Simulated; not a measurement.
**BH₇O₄Si: a spread of methods and bases**

Aim: run BH₇O₄Si under a spread of inputs, and see what each costs and gives.

Program: an electronic-structure code, Gaussian basis. Level of theory: the settings change from run to run. These are calculated values, not measurements.

### Step 1. The relaxed structure

The structure was relaxed beforehand with PBE0-D4 in a triple-zeta def2 set.

13 atoms, charge 0, spin multiplicity 1.

Atoms are counted from 1 here; the program's logs count them from 0.

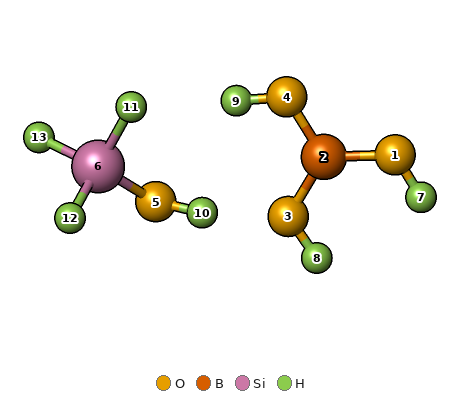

The geometry (oxygen amber, boron orange, silicon pink, hydrogen green); atoms are numbered from 1 in the order of the file.

### Step 2. r2SCAN50/6-31G*

This run has atoms shaken by 0.03 Å, D4 dispersion, relativity set to none.

The input, in.yaml:

```yaml
crystal:
  periodic: [false, false, false]
  atoms:
    - {symbol: O, position_ang: [-2.999847, 1.215036, 0.479663]}
    - {symbol: B, position_ang: [-1.701664, 0.595906, 0.389894]}
    - {symbol: O, position_ang: [-0.883989, 0.810197, -0.744534]}
    - {symbol: O, position_ang: [-1.297845, -0.105017, 1.389404]}
    - {symbol: O, position_ang: [1.204702, -1.014670, -1.219633]}
    - {symbol: Si, position_ang: [2.285138, -0.908746, 0.047685]}
    - {symbol: H, position_ang: [-3.247828, 1.686128, -0.209586]}
    - {symbol: H, position_ang: [-1.231765, 1.355840, -1.428731]}
    - {symbol: H, position_ang: [-0.387121, -0.465979, 1.292685]}
    - {symbol: H, position_ang: [0.544068, -0.328823, -1.148598]}
    - {symbol: H, position_ang: [1.570923, -0.920356, 1.300416]}
    - {symbol: H, position_ang: [3.130984, 0.221882, 0.023324]}
    - {symbol: H, position_ang: [3.021741, -2.260430, -0.084367]}
basis:
  gaussian: {orbitals: "6-31G*"}
hamiltonian: {xc: {name: r2SCAN50}, dispersion: d4, pseudopotentials: {relativity: none}}
output: {forces: true}
```

Command:

```
dft run in.yaml --threads 4 --pin off --events-out ev --progress --plain --max-ram 11315MiB
```

Log:

```text
Functional definition: r2SCAN50
  name "r2SCAN50"
  cite "Bursch, Neugebauer, Ehlert & Grimme, J. Chem. Phys. 156, 134105 (2022) doi:10.1063/5.0086040"
  cite "Furness, Kaplan, Ning, Perdew & Sun, J. Phys. Chem. Lett. 11, 8208 (2020) doi:10.1021/acs.jpclett.0c02405"
  cite "Furness, Kaplan, Ning, Perdew & Sun, J. Phys. Chem. Lett. 11, 9248 (2020) doi:10.1021/acs.jpclett.0c03077"
  parent r2scan
  parameter a = 0.5
  parameter k0 = 0.174
  parameter k1 = 0.065
  parameter a1 = 4.9479
  exchange = (1 - a)*r2scan_x(k0 = k0, k1 = k1, a1 = a1) + a*exact_x
  correlation = r2scan_c
1030 factors; integrals over basis functions are off by at most 1.1e-3 eV
mean field evaluation 1: about -16844.0472 eV, gradient 6.8e1 eV
mean field evaluation 2: about -16844.2528 eV, gradient 6.7e1 eV
mean field evaluation 4: about -16851.6649 eV, gradient 2.2e0 eV
mean field evaluation 8: about -16851.7106 eV, gradient 4.2e-2 eV
mean field evaluation 16: about -16851.7106 eV, gradient 3.4e-5 eV
mean field -16851.71057452 eV, -619.2889411141 hartree, gradient 3.4e-5 eV, S^2 0.000000; 0 other end points of the search recorded, 0 dependent functions left out
the calculation of the forces begins
reference -16851.71058036 eV, -619.2889413286 hartree; 29, 29 occupied and 79, 79 virtual orbitals, 1030 factors
Total energy: -16851.78646690 eV, -619.2917301073 hartree
Atom 0 at    -2.999847     1.215036     0.479663 Å, force     4.291006    -4.624738     4.694984 eV/Å
Atom 1 at    -1.701664     0.595906     0.389894 Å, force    -2.917417     3.288487    -2.940817 eV/Å
Atom 2 at    -0.883989     0.810197    -0.744534 Å, force    -0.245440    -0.735884     1.568965 eV/Å
Atom 3 at    -1.297845    -0.105017     1.389404 Å, force     2.300487    -1.995691     1.720465 eV/Å
Atom 4 at     1.204702    -1.014670    -1.219633 Å, force     0.824964     0.319677     0.968310 eV/Å
Atom 5 at     2.285138    -0.908746     0.047685 Å, force    -0.559281    -3.043722    -1.860700 eV/Å
Atom 6 at    -3.247828     1.686128    -0.209586 Å, force    -1.641123     3.233607    -4.831457 eV/Å
Atom 7 at    -1.231765     1.355840    -1.428731 Å, force    -0.328105     0.326719    -0.330063 eV/Å
Atom 8 at    -0.387121    -0.465979     1.292685 Å, force    -1.407801     0.483429     0.164122 eV/Å
Atom 9 at     0.544068    -0.328823    -1.148598 Å, force    -0.528631     0.236771    -0.329679 eV/Å
Atom 10 at     1.570923    -0.920356     1.300416 Å, force    -0.421201     0.135014     0.866712 eV/Å
Atom 11 at     3.130984     0.221882     0.023324 Å, force     0.893296     1.109980    -0.034438 eV/Å
Atom 12 at     3.021741    -2.260430    -0.084367 Å, force    -0.260753     1.266352     0.343595 eV/Å
Dipole moment:     0.029382     0.568382    -0.324961 e Å
```

It took 2.7 s on 4 threads of Arm Neoverse V2, shared host.

Largest force 7.864 eV/Å, dipole 3.15 D.

### Step 3. CAM-B3LYP/def2-TZVPD

Options: unrestricted orbitals, atoms shaken by 0.15 Å, a point charge of 1.00 e beside it, D4 dispersion.

The input, in.yaml:

```yaml
crystal:
  periodic: [false, false, false]
  atoms:
    - {symbol: O, position_ang: [-3.048335, 1.400452, 0.264289]}
    - {symbol: B, position_ang: [-1.772911, 0.715613, 0.455694]}
    - {symbol: O, position_ang: [-1.028807, 0.744674, -1.112236]}
    - {symbol: O, position_ang: [-1.279994, -0.328493, 1.608073]}
    - {symbol: O, position_ang: [1.193411, -0.904962, -1.281634]}
    - {symbol: Si, position_ang: [2.411445, -0.824010, -0.122080]}
    - {symbol: H, position_ang: [-3.456289, 1.724239, -0.412275]}
    - {symbol: H, position_ang: [-1.182661, 1.104748, -1.581372]}
    - {symbol: H, position_ang: [-0.055612, -0.347579, 1.179451]}
    - {symbol: H, position_ang: [0.679587, -0.509207, -1.232295]}
    - {symbol: H, position_ang: [1.617783, -0.809992, 1.397650]}
    - {symbol: H, position_ang: [3.177918, -0.153889, -0.217341]}
    - {symbol: H, position_ang: [3.086557, -2.027688, -0.446689]}
basis:
  gaussian: {orbitals: def2-TZVPD, point_charges: [{charge: 1.00, position_ang: [6.425, 0.581, -0.882]}]}
magnetization: {spin_polarized: true, initial_magnetization: 0}
hamiltonian: {xc: {name: CAM-B3LYP}, dispersion: d4}
output: {forces: true}
```

The command is unchanged.

Log:

```text
Functional definition: CAM-B3LYP
  name "CAM-B3LYP"
  cite "Yanai, Tew & Handy, Chem. Phys. Lett. 393, 51 (2004) doi:10.1016/j.cplett.2004.06.011"
  cite "Iikura, Tsuneda, Yanai & Hirao, J. Chem. Phys. 115, 3540 (2001) doi:10.1063/1.1383587"
  cite "Becke, Phys. Rev. A 38, 3098 (1988) doi:10.1103/PhysRevA.38.3098"
  cite "Lee, Yang & Parr, Phys. Rev. B 37, 785 (1988) doi:10.1103/PhysRevB.37.785"
  cite "Vosko, Wilk & Nusair, Can. J. Phys. 58, 1200 (1980) doi:10.1139/p80-159"
  parameter alpha = 0.19
  parameter beta = 0.46
  parameter omega = 0.33/bohr
  parameter ac = 0.81
  # Exact exchange under (alpha + beta erf(omega r))/r, Becke's under what is left of 1/r.
  exchange = (1 - alpha - beta)*b88_x + beta*b88_x_sr(omega) + alpha*exact_x + beta*exact_x_lr(omega)
  correlation = (1 - ac)*vwn5_c + ac*lyp_c
1542 factors; their error is unknown
640 factors; integrals over basis functions are off by at most 2.2e-5 eV
mean field evaluation 1: about -16819.6483 eV, gradient 8.0e1 eV
mean field evaluation 2: about -16794.4762 eV, gradient 1.1e2 eV
mean field evaluation 4: about -16838.9632 eV, gradient 7.4e0 eV
mean field evaluation 8: about -16839.1313 eV, gradient 1.7e-1 eV
mean field evaluation 16: about -16839.1417 eV, gradient 3.7e-4 eV
mean field -16839.14173612 eV, -618.8270448221 hartree, gradient 3.4e-5 eV, S^2 0.000000; 0 other end points of the search recorded, 0 dependent functions left out
the calculation of the forces begins
reference -16839.14191025 eV, -618.8270512215 hartree; 29, 29 occupied and 274, 274 virtual orbitals, 1542 factors
Total energy: -16839.34260005 eV, -618.8344264355 hartree
Atom 0 at    -3.048335     1.400452     0.264289 Å, force     7.373861    -5.368562     9.478762 eV/Å
Atom 1 at    -1.772911     0.715613     0.455694 Å, force    -1.957603    -1.195157    -3.484030 eV/Å
Atom 2 at    -1.028807     0.744674    -1.112236 Å, force    18.653230   -44.555311    60.977483 eV/Å
Atom 3 at    -1.279994    -0.328493     1.608073 Å, force     3.748099     4.712886    -6.640528 eV/Å
Atom 4 at     1.193411    -0.904962    -1.281634 Å, force    44.520828   -32.189917    -2.504995 eV/Å
Atom 5 at     2.411445    -0.824010    -0.122080 Å, force   -21.698800   -17.240812     2.657801 eV/Å
Atom 6 at    -3.456289     1.724239    -0.412275 Å, force    -3.018336     2.827778    -6.808052 eV/Å
Atom 7 at    -1.182661     1.104748    -1.581372 Å, force   -19.379413    43.745667   -55.490078 eV/Å
Atom 8 at    -0.055612    -0.347579     1.179451 Å, force    -5.276915    -0.232502     2.127746 eV/Å
Atom 9 at     0.679587    -0.509207    -1.232295 Å, force   -43.435553    33.079104     3.550956 eV/Å
Atom 10 at     1.617783    -0.809992     1.397650 Å, force     1.348567     0.151663    -2.037828 eV/Å
Atom 11 at     3.177918    -0.153889    -0.217341 Å, force    18.512754    17.673387    -2.135289 eV/Å
Atom 12 at     3.086557    -2.027688    -0.446689 Å, force     0.632282    -1.387602     0.328929 eV/Å
Dipole moment:    -0.143749     0.520438    -0.052065 e Å
```

Run time: 15 s. Hardware: 4 threads of Arm Neoverse V2, shared host; peak memory 1.6 GiB.

Largest force 77.791 eV/Å, dipole 2.61 D, ⟨S²⟩ 0.000.

### Step 4. SVWN5/def2-mTZVPP

Options: charge +1, multiplicity 2, a grid of angular degree 47, a point charge of 2.00 e beside it.

The input, in.yaml:

```yaml
crystal:
  periodic: [false, false, false]
  atoms:
    - {symbol: O, position_ang: [-2.959766, 1.177613, 0.498483]}
    - {symbol: B, position_ang: [-1.712994, 0.641009, 0.379281]}
    - {symbol: O, position_ang: [-0.889695, 0.833313, -0.723704]}
    - {symbol: O, position_ang: [-1.267855, -0.117061, 1.406287]}
    - {symbol: O, position_ang: [1.205257, -0.956256, -1.238129]}
    - {symbol: Si, position_ang: [2.267280, -0.968892, 0.005512]}
    - {symbol: H, position_ang: [-3.272476, 1.691573, -0.245394]}
    - {symbol: H, position_ang: [-1.241708, 1.397888, -1.413081]}
    - {symbol: H, position_ang: [-0.375167, -0.458008, 1.296552]}
    - {symbol: H, position_ang: [0.484019, -0.310294, -1.187933]}
    - {symbol: H, position_ang: [1.545641, -0.955262, 1.319817]}
    - {symbol: H, position_ang: [3.179733, 0.206815, 0.005504]}
    - {symbol: H, position_ang: [3.058131, -2.217242, -0.088296]}
basis:
  gaussian: {orbitals: def2-mTZVPP, final_grid: {core_spheres: 20, valence_spheres: 16, degree: 47}, point_charges: [{charge: 2.00, position_ang: [5.979, -0.686, 0.997]}]}
total_charge: 1
magnetization: {spin_polarized: true, initial_magnetization: 1}
hamiltonian: {xc: {name: SVWN5}}
```

The command is unchanged.

Log:

```text
Functional definition: SVWN5
  name "SVWN5"
  cite "Dirac, Proc. Camb. Phil. Soc. 26, 376 (1930) doi:10.1017/S0305004100016108"
  cite "Slater, Phys. Rev. 81, 385 (1951) doi:10.1103/PhysRev.81.385"
  cite "Vosko, Wilk & Nusair, Can. J. Phys. 58, 1200 (1980) doi:10.1139/p80-159"
  exchange = slater_x
  correlation = vwn5_c
1428 factors; their error is unknown
mean field evaluation 1: about -16718.5950 eV, gradient 9.8e1 eV
mean field evaluation 2: about -16123.6714 eV, gradient 2.8e2 eV
mean field evaluation 4: about -16710.9128 eV, gradient 7.5e1 eV
mean field evaluation 8: about -16751.4686 eV, gradient 1.1e1 eV
mean field evaluation 16: about -16752.2640 eV, gradient 5.0e-5 eV
mean field evaluation 32: about -16751.4512 eV, gradient 9.3e0 eV
mean field evaluation 64: about -16752.0989 eV, gradient 2.8e0 eV
mean field -16752.26404783 eV, -615.6343486653 hartree, gradient 1.4e-5 eV, S^2 0.752245; 8 other end points of the search recorded, 0 dependent functions left out
reference -16752.26408927 eV, -615.6343501883 hartree; 29, 28 occupied and 148, 149 virtual orbitals, 1428 factors
Total energy: -16752.26408927 eV, -615.6343501883 hartree
```

Run time: 8 s. Hardware: 4 threads of Arm Neoverse V2, shared host; peak memory 0.53 GiB.

⟨S²⟩ 0.752.

### Step 5. wB97/def2-TZVPP

Options: relativity set to none.

in.yaml, as its differences from that of step 4:

```diff
@@ -17,5 +17,4 @@
 basis:
-  gaussian: {orbitals: def2-mTZVPP, final_grid: {core_spheres: 20, valence_spheres: 16, degree: 47}, point_charges: [{charge: 2.00, position_ang: [5.979, -0.686, 0.997]}]}
-total_charge: 1
-magnetization: {spin_polarized: true, initial_magnetization: 1}
-hamiltonian: {xc: {name: SVWN5}}
+  gaussian: {orbitals: def2-TZVPP}
+hamiltonian: {xc: {name: wB97}, pseudopotentials: {relativity: none}}
+output: {forces: true}
```

The command is unchanged.

Log:

```text
Functional definition: wB97
  name "wB97"
  cite "Chai & Head-Gordon, J. Chem. Phys. 128, 084106 (2008) doi:10.1063/1.2834918"
  cite "Becke, J. Chem. Phys. 107, 8554 (1997) doi:10.1063/1.475007"
  parameter omega = 0.4/bohr
  parameter cx1 = 1.13116
  parameter cx2 = -2.74915
  parameter cx3 = 12.0900
  parameter cx4 = -5.71642
  parameter css1 = -2.55352
  parameter css2 = 11.8926
  parameter css3 = -26.9452
  parameter css4 = 17.0927
  parameter cos1 = 3.99051
  parameter cos2 = -17.0066
  parameter cos3 = 1.07292
  parameter cos4 = 8.88211
  # The coefficients of nought are those of the uniform gas.
  exchange = spin_sum(e_x_unif_sr(omega)*poly(b97_u_x, 1, cx1, cx2, cx3, cx4)) + exact_x_lr(omega)
  correlation = spin_sum(e_c_pw_same_spin*poly(b97_u_same, 1, css1, css2, css3, css4))
      + integral(e_c_pw_opposite_spin*poly(b97_u_opposite, 1, cos1, cos2, cos3, cos4))
1474 factors; their error is unknown
497 factors; integrals over basis functions are off by at most 2.5e-5 eV
mean field evaluation 1: about -16853.3006 eV, gradient 8.3e1 eV
mean field evaluation 2: about -16853.7043 eV, gradient 8.4e1 eV
mean field evaluation 4: about -16864.0791 eV, gradient 3.6e0 eV
mean field evaluation 8: about -16864.0988 eV, gradient 1.0e-1 eV
mean field evaluation 16: about -16864.0755 eV, gradient 4.5e-4 eV
mean field -16864.07545856 eV, -619.7433422213 hartree, gradient 2.7e-5 eV, S^2 0.000000; 0 other end points of the search recorded, 0 dependent functions left out
the calculation of the forces begins
reference -16864.07544535 eV, -619.7433417359 hartree; 29, 29 occupied and 266, 266 virtual orbitals, 1474 factors
Total energy: -16864.07544535 eV, -619.7433417359 hartree
Atom 0 at    -2.959766     1.177613     0.498483 Å, force    -0.371982     0.225490    -0.100727 eV/Å
Atom 1 at    -1.712994     0.641009     0.379281 Å, force    -0.015543    -0.012160     0.038999 eV/Å
Atom 2 at    -0.889695     0.833313    -0.723704 Å, force     0.127750     0.145572    -0.361921 eV/Å
Atom 3 at    -1.267855    -0.117061     1.406287 Å, force     0.253555    -0.267830     0.285845 eV/Å
Atom 4 at     1.205257    -0.956256    -1.238129 Å, force    -0.212082     0.126937    -0.070915 eV/Å
Atom 5 at     2.267280    -0.968892     0.005512 Å, force     0.212870    -0.043286     0.187118 eV/Å
Atom 6 at    -3.272476     1.691573    -0.245394 Å, force    -0.005421    -0.030650     0.071121 eV/Å
Atom 7 at    -1.241708     1.397888    -1.413081 Å, force     0.050026    -0.043729     0.041964 eV/Å
Atom 8 at    -0.375167    -0.458008     1.296552 Å, force    -0.055804     0.001366     0.034921 eV/Å
Atom 9 at     0.484019    -0.310294    -1.187933 Å, force     0.092729    -0.115353    -0.058398 eV/Å
Atom 10 at     1.545641    -0.955262     1.319817 Å, force     0.016455     0.008973    -0.075670 eV/Å
Atom 11 at     3.179733     0.206815     0.005504 Å, force    -0.056049    -0.067864    -0.005221 eV/Å
Atom 12 at     3.058131    -2.217242    -0.088296 Å, force    -0.036504     0.072533     0.012886 eV/Å
Dipole moment:    -0.174649     0.529741    -0.438837 e Å
```

It took 9 s on 4 threads of Arm Neoverse V2, shared host; peak memory 0.65 GiB.

Largest force 0.467 eV/Å, dipole 3.41 D.

### Step 6. SVWN5/cc-pVDZ

Set apart from the defaults: atoms shaken by 0.03 Å, relativity set to scalar.

The input, in.yaml:

```yaml
crystal:
  periodic: [false, false, false]
  atoms:
    - {symbol: O, position_ang: [-2.922242, 1.155595, 0.525334]}
    - {symbol: B, position_ang: [-1.782377, 0.601830, 0.364905]}
    - {symbol: O, position_ang: [-0.813572, 0.798797, -0.718070]}
    - {symbol: O, position_ang: [-1.278870, -0.114830, 1.355039]}
    - {symbol: O, position_ang: [1.187850, -0.865822, -1.192640]}
    - {symbol: Si, position_ang: [2.309278, -0.994455, 0.030713]}
    - {symbol: H, position_ang: [-3.257399, 1.661935, -0.246123]}
    - {symbol: H, position_ang: [-1.274364, 1.452214, -1.394225]}
    - {symbol: H, position_ang: [-0.371755, -0.432910, 1.266892]}
    - {symbol: H, position_ang: [0.517884, -0.299270, -1.153612]}
    - {symbol: H, position_ang: [1.560281, -0.955270, 1.290236]}
    - {symbol: H, position_ang: [3.182215, 0.196021, 0.051664]}
    - {symbol: H, position_ang: [3.045622, -2.228976, -0.065805]}
basis:
  gaussian: {orbitals: cc-pVDZ}
hamiltonian: {xc: {name: SVWN5}, pseudopotentials: {relativity: scalar}}
output: {forces: true}
```

Launched as before.

Log:

```text
Functional definition: SVWN5
  name "SVWN5"
  cite "Dirac, Proc. Camb. Phil. Soc. 26, 376 (1930) doi:10.1017/S0305004100016108"
  cite "Slater, Phys. Rev. 81, 385 (1951) doi:10.1103/PhysRev.81.385"
  cite "Vosko, Wilk & Nusair, Can. J. Phys. 58, 1200 (1980) doi:10.1139/p80-159"
  exchange = slater_x
  correlation = vwn5_c
1338 factors; their error is unknown
mean field evaluation 1: about -16766.4602 eV, gradient 9.5e1 eV
mean field evaluation 2: about -16710.8153 eV, gradient 1.9e2 eV
mean field evaluation 4: about -16781.6422 eV, gradient 1.5e1 eV
mean field evaluation 8: about -16782.0135 eV, gradient 9.6e-2 eV
mean field evaluation 16: about -16781.9401 eV, gradient 3.1e-5 eV
mean field -16781.94010232 eV, -616.7249235526 hartree, gradient 3.1e-5 eV, S^2 0.000000; 0 other end points of the search recorded, 0 dependent functions left out
the calculation of the forces begins
reference -16781.94014349 eV, -616.7249250657 hartree; 29, 29 occupied and 94, 94 virtual orbitals, 1338 factors
Total energy: -16781.94014349 eV, -616.7249250657 hartree
Relativity: scalar
Atom 0 at    -2.922242     1.155595     0.525334 Å, force    -3.966910     2.009298    -0.459357 eV/Å
Atom 1 at    -1.782377     0.601830     0.364905 Å, force     5.557558    -0.892254    -1.853055 eV/Å
Atom 2 at    -0.813572     0.798797    -0.718070 Å, force    -3.082247     1.749599    -0.866968 eV/Å
Atom 3 at    -1.278870    -0.114830     1.355039 Å, force    -0.388311    -1.010211     1.688097 eV/Å
Atom 4 at     1.187850    -0.865822    -1.192640 Å, force     5.750612    -5.174619    -0.730867 eV/Å
Atom 5 at     2.309278    -0.994455     0.030713 Å, force    -1.141287     1.168330    -0.701758 eV/Å
Atom 6 at    -3.257399     1.661935    -0.246123 Å, force     0.034388    -0.181605     0.385192 eV/Å
Atom 7 at    -1.274364     1.452214    -1.394225 Å, force     1.446046    -1.609390     1.389493 eV/Å
Atom 8 at    -0.371755    -0.432910     1.266892 Å, force     0.600844    -0.145024    -0.319377 eV/Å
Atom 9 at     0.517884    -0.299270    -1.153612 Å, force    -5.552004     4.805109     0.532149 eV/Å
Atom 10 at     1.560281    -0.955270     1.290236 Å, force    -0.427853    -0.080150     1.084596 eV/Å
Atom 11 at     3.182215     0.196021     0.051664 Å, force     0.596209     0.396026     0.053389 eV/Å
Atom 12 at     3.045622    -2.228976    -0.065805 Å, force     0.572956    -1.035110    -0.201534 eV/Å
Dipole moment:    -0.299811     0.482303    -0.364018 e Å
```

It took 0.9 s on 4 threads of Arm Neoverse V2, shared host.

Largest force 7.770 eV/Å, dipole 3.24 D.

### Step 7. r2SCAN0/cc-pVTZ-DK

Options: D4 dispersion.

The input, in.yaml:

```yaml
crystal:
  periodic: [false, false, false]
  atoms:
    - {symbol: O, position_ang: [-2.959766, 1.177613, 0.498483]}
    - {symbol: B, position_ang: [-1.712994, 0.641009, 0.379281]}
    - {symbol: O, position_ang: [-0.889695, 0.833313, -0.723704]}
    - {symbol: O, position_ang: [-1.267855, -0.117061, 1.406287]}
    - {symbol: O, position_ang: [1.205257, -0.956256, -1.238129]}
    - {symbol: Si, position_ang: [2.267280, -0.968892, 0.005512]}
    - {symbol: H, position_ang: [-3.272476, 1.691573, -0.245394]}
    - {symbol: H, position_ang: [-1.241708, 1.397888, -1.413081]}
    - {symbol: H, position_ang: [-0.375167, -0.458008, 1.296552]}
    - {symbol: H, position_ang: [0.484019, -0.310294, -1.187933]}
    - {symbol: H, position_ang: [1.545641, -0.955262, 1.319817]}
    - {symbol: H, position_ang: [3.179733, 0.206815, 0.005504]}
    - {symbol: H, position_ang: [3.058131, -2.217242, -0.088296]}
basis:
  gaussian: {orbitals: cc-pVTZ-DK}
hamiltonian: {xc: {name: r2SCAN0}, dispersion: d4}
```

Launched as before.

Log:

```text
Functional definition: r2SCAN0
  name "r2SCAN0"
  cite "Bursch, Neugebauer, Ehlert & Grimme, J. Chem. Phys. 156, 134105 (2022) doi:10.1063/5.0086040"
  cite "Furness, Kaplan, Ning, Perdew & Sun, J. Phys. Chem. Lett. 11, 8208 (2020) doi:10.1021/acs.jpclett.0c02405"
  cite "Furness, Kaplan, Ning, Perdew & Sun, J. Phys. Chem. Lett. 11, 9248 (2020) doi:10.1021/acs.jpclett.0c03077"
  parent r2scan
  parameter a = 0.25
  parameter k0 = 0.174
  parameter k1 = 0.065
  parameter a1 = 4.9479
  exchange = (1 - a)*r2scan_x(k0 = k0, k1 = k1, a1 = a1) + a*exact_x
  correlation = r2scan_c
1586 factors; their error is unknown
mean field evaluation 1: about -16870.2469 eV, gradient 8.6e1 eV
mean field evaluation 2: about -16861.0220 eV, gradient 1.1e2 eV
mean field evaluation 4: about -16881.2296 eV, gradient 4.6e0 eV
mean field evaluation 8: about -16881.2591 eV, gradient 7.6e-2 eV
mean field evaluation 16: about -16881.2836 eV, gradient 8.2e-5 eV
mean field -16881.28363591 eV, -620.3757310748 hartree, gradient 2.2e-5 eV, S^2 0.000000; 0 other end points of the search recorded, 0 dependent functions left out
reference -16881.28364726 eV, -620.3757314918 hartree; 29, 29 occupied and 253, 253 virtual orbitals, 1586 factors
Total energy: -16881.35249794 eV, -620.3782617077 hartree
Relativity: scalar
```

Run time: 5.5 s. Hardware: 4 threads of Arm Neoverse V2, shared host; peak memory 0.63 GiB.

(Continued in part 2 of 2.)
